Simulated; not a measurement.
Run report: CoNiO2, geometry relaxation (part 1 of 2)

- system: CoNiO2 (R-3m, 4 atoms in the cell)
- method: DFT PBE, scalar-relativistic, plane waves, PAW, no spin polarisation

The structure was made by swapping elements on the sites of another compound; it need not be a known phase. It belongs to a series of runs on one base structure; here: Pt -> Ni on all its sites, cell and atoms relaxed.

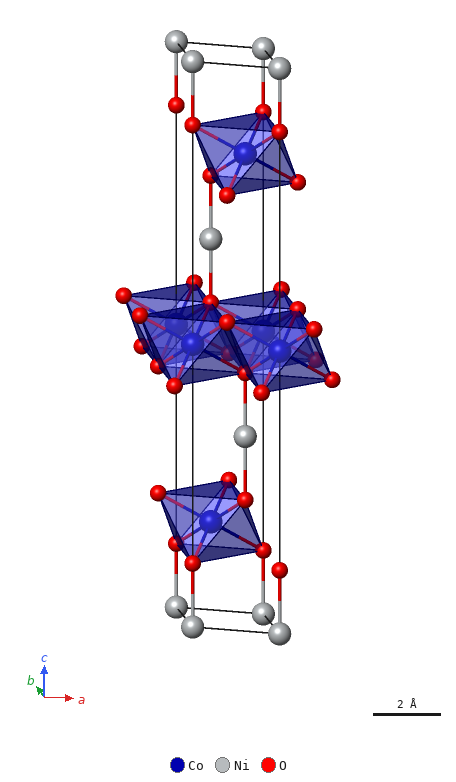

*The structure as given in the input (polyhedral view of the cell 3 times as large as that of the calculation, set on its symmetry axes, seen slightly off an axis; polyhedra are completed across the faces of the cell). An atom can appear more than once, as a periodic image.*

## Input
```yaml
crystal:
  lattice:
    - [1.3995880832, 0.8080525566, 5.8449575414]
    - [-1.3995880832, 0.8080525566, 5.8449575414]
    - [0.0, -1.6161051132, 5.8449575414]
  atoms:
    - { symbol: Co, position: [0.5, 0.5, 0.5] }
    - { symbol: Ni, position: [0.0, 0.0, 0.0] }
    - { symbol: O, position: [0.8876528272, 0.8876528272, 0.8876528272] }
    - { symbol: O, position: [0.1123471728, 0.1123471728, 0.1123471728] }
basis:
  ecutwfc: 420
kpoints:
  mp_grid: { grid: [12, 12, 12] }
hamiltonian:
  xc: pbe
scf:
  occupations: { method: gaussian, width: 0.1 }
output:
  forces: true
  stress: true
  eigenvalues: true
relax:
  adjacent_minimum: "off"
  f_tol: 0.05
  max_steps: 60
  cell: { stress_tol: 0.5 }
```

Hardware: 2 threads of Intel Xeon (Granite Rapids), 32 GiB of memory available, shared host.

Run as:
```bash
dft run input.yaml --threads 2 --pin off --max-ram 5120MiB --backend cpu --events-out ev --progress --plain --runs-dir out
```

## Log
```
basis.fft_grid_basis auto: the FFT boxes are laid along the combinations [[1, 0, -1], [0, 1, -1], [0, 0, 1]] of the cell's own vectors, 2.799, 2.799 and 6.064 Å long. The dense box has 20×20×45 points. Along the cell's own vectors, as sized, it would have 45×45×45, 5.06 times as many. Of the 12 symmetry operations that the crystal satisfies within crystal.symmetry.tolerance (time reversal apart; of a slab, those that keep its plane) the dense box along the cell's own vectors carries 12, and the one as laid loses 8 of those. basis.fft_grid_basis: typed keeps the cell's own vectors: state it where this run's energies or levels are differenced outside the engine with another run's, or held beside a run that keeps those vectors.
Engine: dft, x86_64-unknown-linux-gnu
Pseudopotentials: kind: paw
Pseudopotential: Co, paw, valence charge 17, recommended cutoff 420 eV (normal), Co.paw
Pseudopotential: Ni, paw, valence charge 18, recommended cutoff 420 eV (normal), Ni.paw
Pseudopotential: O, paw, valence charge 6, recommended cutoff 420 eV (normal), O.paw
Functional definition: PBE
  parameter kappa = 0.804
  parameter beta = 0.06672455060314922
  exchange = pbe_x(kappa = kappa, mu = beta*pi^2/3)
  correlation = pbe_c(beta = beta)
Crystal: 4 atoms, lattice volume = 39.662 Å³
Basis set: ecut = 420 eV, 787 PW (Γ), FFT grids on a1−a3, a2−a3, a3, exchange–correlation on 40×40×90 points (8 copies of the dense FFT grid, shifted against one another)
Bands: 29, of which v1, the nominal top of the filled ones, is band 24 counted from 1 (23 counted from 0)
Symmetry: 12 space group operations
Space group: R-3m (ITA 166), of the structure as read, at distance tolerance 3.4e-5 Å
k-points: 189 of 1728
Non-local potential: Co, projectors of the file, l = 0: 3, l = 1: 2, l = 2: 3, l = 3: 1
Non-local potential: Ni, projectors of the file, l = 0: 3, l = 1: 2, l = 2: 3, l = 3: 1
Non-local potential: O, projectors of the file, l = 0: 2, l = 1: 2, l = 2: 1
PAW form: soft (Blöchl's): semilocal exchange-correlation on the pseudo side does not see the compensation charge
PAW one-centre angular grid: Co, 590 points (default); XC on 64 Gauss nodes
PAW one-centre angular grid: Ni, 590 points (default); XC on 64 Gauss nodes
PAW one-centre angular grid: O, 110 points (default); XC on 64 Gauss nodes
Initial density: superposition of atomic densities (neutral atoms: chi_scale 0, normalization atom), corrected by the library's trained network
Initial wavefunctions: pseudopotential atomic-orbital guess
Functional: x = pbe(κ = 0.804, μ = 0.2195149727645171), c = pbe(β = 0.06672455060314922)
SCF iter   1: F=—  HF=-12098.945203 eV  |F-HF|=—  |Δ(HF+E_count)|=         —  Δρ=1.33e-2  dr2=5.24e-2  ethr=1.77e-3  ⟨swp⟩=5.4  Hψ=19640  notcnv=0
preconditioner: auto → LDOS  [metal: Δε(μ)=0.002 eV  Ē_g=9.865 eV  σ=0.100 eV  W_gap=0.01  n_scr=16 (ndim 8)  ℏωp=32.8 eV  f_vac=0.011  D(μ)=2.34/eV (n_scr^D=30)  β→1.0]
SCF iter   2: F=—  HF=-12098.946510 eV  |F-HF|=—  |Δ(HF+E_count)|=   1.31e-3  Δρ=1.38e-2  dr2=4.61e-2  ethr=1.11e-4  ⟨swp⟩=2.7  Hψ=10440  notcnv=0  defer=42
SCF iter   3: F=—  HF=-12098.941355 eV  |F-HF|=—  |Δ(HF+E_count)|=   5.15e-3  Δρ=3.73e-3  dr2=4.44e-3  ethr=9.81e-5  ⟨swp⟩=2.1  Hψ=6547  notcnv=0  defer=42
SCF iter   4: F=—  HF=-12098.940978 eV  |F-HF|=—  |Δ(HF+E_count)|=   3.77e-4  Δρ=1.30e-3  dr2=4.15e-4  ethr=9.44e-6  ⟨swp⟩=2.1  Hψ=6759  notcnv=0  defer=42
SCF iter   5: F=—  HF=-12098.940929 eV  |F-HF|=—  |Δ(HF+E_count)|=   4.89e-5  Δρ=1.92e-4  dr2=6.75e-6  ethr=8.84e-7  ⟨swp⟩=1.8  Hψ=6522  notcnv=0  defer=42
SCF iter   6: F=—  HF=-12098.940945 eV  |F-HF|=—  |Δ(HF+E_count)|=   1.55e-5  Δρ=1.95e-4  dr2=1.07e-5  ethr=1.44e-8  ⟨swp⟩=2.0  Hψ=9672  notcnv=0  defer=42
SCF iter   7: F=—  HF=-12098.940945 eV  |F-HF|=—  |Δ(HF+E_count)|=   1.03e-7  Δρ=5.04e-5  dr2=9.08e-7  ethr=1.44e-8  ⟨swp⟩=2.0  Hψ=5780  notcnv=0  defer=42
SCF iter   8: F=-12098.940945 eV  HF=-12098.940945 eV  |F-HF|=1.99e-8  |Δ(HF+E_count)|=   4.76e-8  Δρ=1.07e-5  dr2=2.57e-8  ethr=2.13e-10  ⟨swp⟩=6.4  Hψ=22917  notcnv=0
SCF 1 converged in 8 iterations: F = -12098.940945 eV  dr2 = 2.57e-8
  greatest PAW one-centre occupation: 1.001 electrons in one spin orbital (limit 2), on the Ni atom at site 1 (counted from 0), in its partial waves of l = 1
relax step   1: F+E_penalty+E_count = -12098.94094479 eV  Δ(F+E_penalty+E_count) = +0.000e0 eV  max|allowed force component| = 1.839e0 eV/Å  Δτ_max = 0.0000 Å  P = -1.818 GPa  Ω = 39.662 Å³  (8 SCF iters, dr2 threshold 1.00e-7 eV, accepted)
Crystal: 4 atoms, lattice volume = 39.237 Å³
Basis set: ecut = 420 eV, 775 PW (Γ), FFT grids on a1−a3, a2−a3, a3, exchange–correlation on 40×40×90 points (8 copies of the dense FFT grid, shifted against one another)
Initial density: handed on by an earlier stage of this run
Initial wavefunctions: those handed on with the density
iter 1 solved again at ethr=2.56e-4 eV; its pass at ethr=3.10e-3 eV (dr2=1.20e-1 eV) is discarded
SCF iter   1: F=—  HF=-12099.078842 eV  |F-HF|=—  |Δ(HF+E_count)|=         —  Δρ=1.70e-2  dr2=1.20e-1  ethr=2.56e-4  ⟨swp⟩=1.0  Hψ=24563  notcnv=0
preconditioner: auto → Kerker (q_TF=auto, 2.812 Å⁻¹)  [metal: Δε(μ)=0.001 eV  Ē_g=9.953 eV  σ=0.100 eV  W_gap=0.01  n_scr=16 (ndim 8)  ℏωp=33.0 eV  f_vac=0.009  D(μ)=2.30/eV (n_scr^D=28)]
SCF iter   2: F=—  HF=-12099.074020 eV  |F-HF|=—  |Δ(HF+E_count)|=   4.82e-3  Δρ=6.98e-3  dr2=3.18e-2  ethr=2.55e-4  ⟨swp⟩=1.8  Hψ=5729  notcnv=0
SCF iter   3: F=—  HF=-12099.072202 eV  |F-HF|=—  |Δ(HF+E_count)|=   1.82e-3  Δρ=1.75e-3  dr2=4.42e-3  ethr=6.77e-5  ⟨swp⟩=1.0  Hψ=5481  notcnv=0
SCF iter   4: F=—  HF=-12099.071889 eV  |F-HF|=—  |Δ(HF+E_count)|=   3.14e-4  Δρ=7.12e-4  dr2=4.13e-4  ethr=9.40e-6  ⟨swp⟩=1.0  Hψ=5481  notcnv=0
SCF iter   5: F=—  HF=-12099.071796 eV  |F-HF|=—  |Δ(HF+E_count)|=   9.24e-5  Δρ=3.35e-4  dr2=5.34e-5  ethr=8.78e-7  ⟨swp⟩=1.1  Hψ=5521  notcnv=0
SCF iter   6: F=—  HF=-12099.071766 eV  |F-HF|=—  |Δ(HF+E_count)|=   3.08e-5  Δρ=2.03e-4  dr2=2.27e-5  ethr=1.14e-7  ⟨swp⟩=2.4  Hψ=9145  notcnv=0
SCF iter   7: F=—  HF=-12099.071765 eV  |F-HF|=—  |Δ(HF+E_count)|=   9.10e-7  Δρ=7.23e-5  dr2=1.60e-6  ethr=4.83e-8  ⟨swp⟩=1.0  Hψ=5484  notcnv=0
SCF iter   8: F=-12099.071765 eV  HF=-12099.071765 eV  |F-HF|=3.80e-8  |Δ(HF+E_count)|=   1.07e-7  Δρ=1.65e-5  dr2=7.60e-8  ethr=8.51e-10  ⟨swp⟩=5.2  Hψ=23131  notcnv=0
SCF 2 converged in 8 iterations: F = -12099.071765 eV  dr2 = 7.60e-8
relax step   2: F+E_penalty+E_count = -12099.07176478 eV  Δ(F+E_penalty+E_count) = -1.308e-1 eV  max|allowed force component| = 1.329e0 eV/Å  Δτ_max = 0.0266 Å  P = -1.163 GPa  Ω = 39.237 Å³  energy of the carried Pulay correction = +1.962e-3 eV  (8 SCF iters, dr2 threshold 4.00e-7 eV, accepted)
Crystal: 4 atoms, lattice volume = 38.246 Å³
Basis set: ecut = 420 eV, 757 PW (Γ), FFT grids on a1−a3, a2−a3, a3, exchange–correlation on 40×40×90 points (8 copies of the dense FFT grid, shifted against one another)
iter 1 solved again at ethr=2.16e-3 eV; its pass at ethr=3.10e-3 eV (dr2=1.01e0 eV) is discarded
SCF iter   1: F=—  HF=-12099.208907 eV  |F-HF|=—  |Δ(HF+E_count)|=         —  Δρ=5.03e-2  dr2=1.01e0  ethr=2.16e-3  ⟨swp⟩=1.0  Hψ=30288  notcnv=0
preconditioner: auto → Kerker (q_TF=auto, 2.824 Å⁻¹)  [metal: Δε(μ)=0.007 eV  Ē_g=10.237 eV  σ=0.100 eV  W_gap=0.04  n_scr=16 (ndim 8)  ℏωp=33.4 eV  f_vac=0.005  D(μ)=2.07/eV (n_scr^D=22)]
SCF iter   2: F=—  HF=-12099.172327 eV  |F-HF|=—  |Δ(HF+E_count)|=   3.66e-2  Δρ=2.12e-2  dr2=2.64e-1  ethr=2.15e-3  ⟨swp⟩=2.0  Hψ=6036  notcnv=0
SCF iter   3: F=—  HF=-12099.157463 eV  |F-HF|=—  |Δ(HF+E_count)|=   1.49e-2  Δρ=6.36e-3  dr2=4.33e-2  ethr=5.61e-4  ⟨swp⟩=1.1  Hψ=5585  notcnv=0
SCF iter   4: F=—  HF=-12099.154486 eV  |F-HF|=—  |Δ(HF+E_count)|=   2.98e-3  Δρ=2.30e-3  dr2=3.67e-3  ethr=9.21e-5  ⟨swp⟩=1.9  Hψ=7028  notcnv=0
SCF iter   5: F=—  HF=-12099.153621 eV  |F-HF|=—  |Δ(HF+E_count)|=   8.65e-4  Δρ=1.38e-3  dr2=1.18e-3  ethr=7.82e-6  ⟨swp⟩=2.1  Hψ=9138  notcnv=0
SCF iter   6: F=—  HF=-12099.153495 eV  |F-HF|=—  |Δ(HF+E_count)|=   1.26e-4  Δρ=4.72e-4  dr2=1.14e-4  ethr=2.52e-6  ⟨swp⟩=1.6  Hψ=6500  notcnv=0
SCF iter   7: F=—  HF=-12099.153439 eV  |F-HF|=—  |Δ(HF+E_count)|=   5.64e-5  Δρ=2.98e-4  dr2=2.26e-5  ethr=2.42e-7  ⟨swp⟩=2.1  Hψ=9237  notcnv=0
SCF iter   8: F=—  HF=-12099.153437 eV  |F-HF|=—  |Δ(HF+E_count)|=   1.61e-6  Δρ=7.17e-5  dr2=1.45e-6  ethr=4.82e-8  ⟨swp⟩=2.1  Hψ=7225  notcnv=0
SCF iter   9: F=-12099.153437 eV  HF=-12099.153437 eV  |F-HF|=5.41e-8  |Δ(HF+E_count)|=   2.86e-8  Δρ=1.32e-5  dr2=6.30e-8  ethr=8.51e-10  ⟨swp⟩=9.0  Hψ=28015  notcnv=0
SCF 3 converged in 9 iterations: F = -12099.153437 eV  dr2 = 6.30e-8
relax step   3: F+E_penalty+E_count = -12099.15343720 eV  Δ(F+E_penalty+E_count) = -8.167e-2 eV  max|allowed force component| = 7.170e-1 eV/Å  Δτ_max = 0.0660 Å  P = +5.328 GPa  Ω = 38.246 Å³  energy of the carried Pulay correction = +6.620e-3 eV  (9 SCF iters, dr2 threshold 4.00e-7 eV, accepted)
Crystal: 4 atoms, lattice volume = 39.201 Å³
Basis set: ecut = 420 eV, 769 PW (Γ), FFT grids on a1−a3, a2−a3, a3, exchange–correlation on 40×40×90 points (8 copies of the dense FFT grid, shifted against one another)
iter 1 solved again at ethr=1.04e-4 eV; its pass at ethr=3.10e-3 eV (dr2=4.87e-2 eV) is discarded
SCF iter   1: F=—  HF=-12099.188508 eV  |F-HF|=—  |Δ(HF+E_count)|=         —  Δρ=1.20e-2  dr2=4.91e-2  ethr=1.04e-4  ⟨swp⟩=1.8  Hψ=26272  notcnv=0
preconditioner: auto → LDOS  [metal: Δε(μ)=0.004 eV  Ē_g=9.996 eV  σ=0.100 eV  W_gap=0.03  n_scr=16 (ndim 8)  ℏωp=33.0 eV  f_vac=0.012  D(μ)=2.16/eV (n_scr^D=22)  β→1.0]
SCF iter   2: F=—  HF=-12099.188685 eV  |F-HF|=—  |Δ(HF+E_count)|=   1.77e-4  Δρ=9.58e-3  dr2=1.82e-2  ethr=1.04e-4  ⟨swp⟩=2.3  Hψ=7731  notcnv=0
preconditioner: auto → Kerker (q_TF=auto, 2.812 Å⁻¹)  [metal: Δε(μ)=0.001 eV  Ē_g=9.994 eV  σ=0.100 eV  W_gap=0.01  n_scr=16 (ndim 8)  ℏωp=33.0 eV  f_vac=0.010  D(μ)=2.03/eV (n_scr^D=22)  β→0.5]
SCF iter   3: F=—  HF=-12099.186155 eV  |F-HF|=—  |Δ(HF+E_count)|=   2.53e-3  Δρ=2.78e-3  dr2=1.78e-3  ethr=3.87e-5  ⟨swp⟩=2.0  Hψ=7617  notcnv=0
SCF iter   4: F=—  HF=-12099.185826 eV  |F-HF|=—  |Δ(HF+E_count)|=   3.29e-4  Δρ=8.95e-4  dr2=3.97e-4  ethr=3.79e-6  ⟨swp⟩=2.2  Hψ=9046  notcnv=0
SCF iter   5: F=—  HF=-12099.185732 eV  |F-HF|=—  |Δ(HF+E_count)|=   9.42e-5  Δρ=2.52e-4  dr2=7.34e-5  ethr=8.44e-7  ⟨swp⟩=2.4  Hψ=8557  notcnv=0
SCF iter   6: F=—  HF=-12099.185725 eV  |F-HF|=—  |Δ(HF+E_count)|=   7.17e-6  Δρ=1.34e-4  dr2=8.45e-6  ethr=1.56e-7  ⟨swp⟩=1.1  Hψ=5482  notcnv=0
SCF iter   7: F=—  HF=-12099.185723 eV  |F-HF|=—  |Δ(HF+E_count)|=   1.73e-6  Δρ=6.95e-5  dr2=2.51e-6  ethr=1.80e-8  ⟨swp⟩=2.4  Hψ=8630  notcnv=0
SCF iter   8: F=—  HF=-12099.185723 eV  |F-HF|=—  |Δ(HF+E_count)|=   1.45e-7  Δρ=2.55e-5  dr2=4.89e-7  ethr=5.34e-9  ⟨swp⟩=1.0  Hψ=5452  notcnv=0
SCF iter   9: F=-12099.185723 eV  HF=-12099.185723 eV  |F-HF|=2.99e-9  |Δ(HF+E_count)|=   8.12e-9  Δρ=6.70e-6  dr2=1.58e-8  ethr=8.51e-10  ⟨swp⟩=5.0  Hψ=20744  notcnv=0
SCF 4 converged in 9 iterations: F = -12099.185723 eV  dr2 = 1.58e-8
relax step   4: F+E_penalty+E_count = -12099.18572280 eV  Δ(F+E_penalty+E_count) = -3.229e-2 eV  max|allowed force component| = 3.687e-2 eV/Å  Δτ_max = 0.0183 Å  P = -1.345 GPa  Ω = 39.201 Å³  energy of the carried Pulay correction = +2.127e-3 eV  (9 SCF iters, dr2 threshold 4.00e-7 eV, accepted)
Crystal: 4 atoms, lattice volume = 38.938 Å³
iter 1 solved again at ethr=6.46e-6 eV; its pass at ethr=3.10e-3 eV (dr2=3.03e-3 eV) is discarded
SCF iter   1: F=—  HF=-12099.188222 eV  |F-HF|=—  |Δ(HF+E_count)|=         —  Δρ=2.59e-3  dr2=3.21e-3  ethr=6.46e-6  ⟨swp⟩=2.0  Hψ=24846  notcnv=0
preconditioner: auto → Kerker (q_TF=auto, 2.815 Å⁻¹)  [metal: Δε(μ)=0.005 eV  Ē_g=10.052 eV  σ=0.100 eV  W_gap=0.03  n_scr=16 (ndim 8)  ℏωp=33.1 eV  f_vac=0.008  D(μ)=2.07/eV (n_scr^D=22)]
SCF iter   2: F=—  HF=-12099.188107 eV  |F-HF|=—  |Δ(HF+E_count)|=   1.14e-4  Δρ=1.19e-3  dr2=9.69e-4  ethr=6.46e-6  ⟨swp⟩=1.0  Hψ=5481  notcnv=0
SCF iter   3: F=—  HF=-12099.188048 eV  |F-HF|=—  |Δ(HF+E_count)|=   5.95e-5  Δρ=3.26e-4  dr2=1.23e-4  ethr=2.06e-6  ⟨swp⟩=1.0  Hψ=5481  notcnv=0
SCF iter   4: F=—  HF=-12099.187977 eV  |F-HF|=—  |Δ(HF+E_count)|=   7.12e-5  Δρ=1.40e-4  dr2=1.11e-5  ethr=2.63e-7  ⟨swp⟩=1.0  Hψ=5481  notcnv=0
SCF iter   5: F=—  HF=-12099.187974 eV  |F-HF|=—  |Δ(HF+E_count)|=   2.29e-6  Δρ=4.28e-5  dr2=4.95e-7  ethr=2.36e-8  ⟨swp⟩=2.0  Hψ=8472  notcnv=0
SCF iter   6: F=—  HF=-12099.187975 eV  |F-HF|=—  |Δ(HF+E_count)|=   7.14e-8  Δρ=3.20e-5  dr2=4.81e-7  ethr=8.51e-10  ⟨swp⟩=6.4  Hψ=26745  notcnv=0
SCF iter   7: F=-12099.187975 eV  HF=-12099.187975 eV  |F-HF|=7.71e-9  |Δ(HF+E_count)|=   2.50e-8  Δρ=1.22e-5  dr2=2.58e-8  ethr=8.51e-10  ⟨swp⟩=3.1  Hψ=21632  notcnv=0
SCF 5 converged in 7 iterations: F = -12099.187975 eV  dr2 = 2.58e-8
relax step   5: F+E_penalty+E_count = -12099.18797453 eV  Δ(F+E_penalty+E_count) = -2.252e-3 eV  max|allowed force component| = 3.271e-3 eV/Å  Δτ_max = 0.0005 Å  P = +0.074 GPa  Ω = 38.938 Å³  energy of the carried Pulay correction = +3.357e-3 eV  (7 SCF iters, dr2 threshold 4.00e-7 eV, accepted)
Basis set: ecut = 420 eV, 769 PW (Γ), FFT grids on a1−a3, a2−a3, a3, exchange–correlation on 40×40×80 points (8 copies of the dense FFT grid, shifted against one another)
Initial wavefunctions: pseudopotential atomic-orbital guess (no wavefunctions were taken with the density)
iter 1 solved again at ethr=6.39e-8 eV; its pass at ethr=3.10e-3 eV (dr2=3.00e-5 eV) is discarded
```
